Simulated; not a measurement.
# Neighbours in HCl, shell by shell

HCl (space group Pmn2₁, No. 31); a = 3.844 Å, b = 3.951 Å and c = 5.083 Å. Cell and atoms were relaxed with PBEsol.

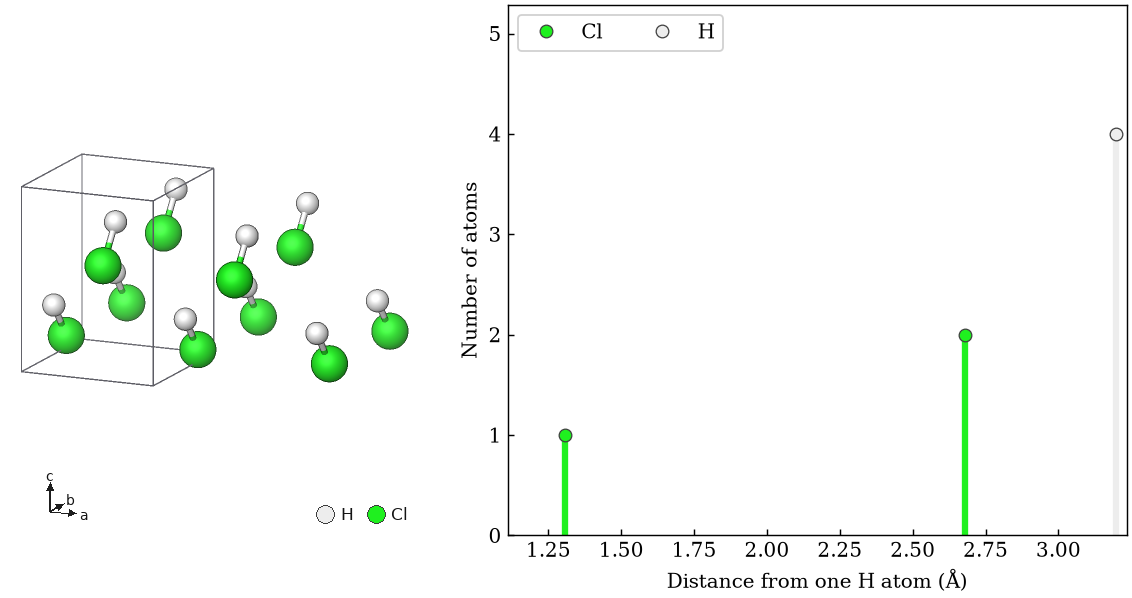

Counting outward from one H, the atoms come in shells: 1 Cl at 1.31 Å, 2 Cl at 2.68 Å and 4 H at 3.20 Å. A pair distribution function has its peaks at these distances, each broadened by the atoms' motion. The nearest other H atoms lie 3.20 Å away, 2.45 times as far as the first shell.

```
distance (Å)  element  atoms
       1.307       Cl      1
       2.679       Cl      2
       3.198        H      4
```

The structure is taken as given: this run doesn't tell whether it is the form that the compound takes at room conditions.

Measured cost: 23 s on 4 threads of Arm Neoverse V2, shared host (cell relaxation, PBEsol, HCl, 4 atoms, k-mesh 6×6×4, cutoff 420 eV).
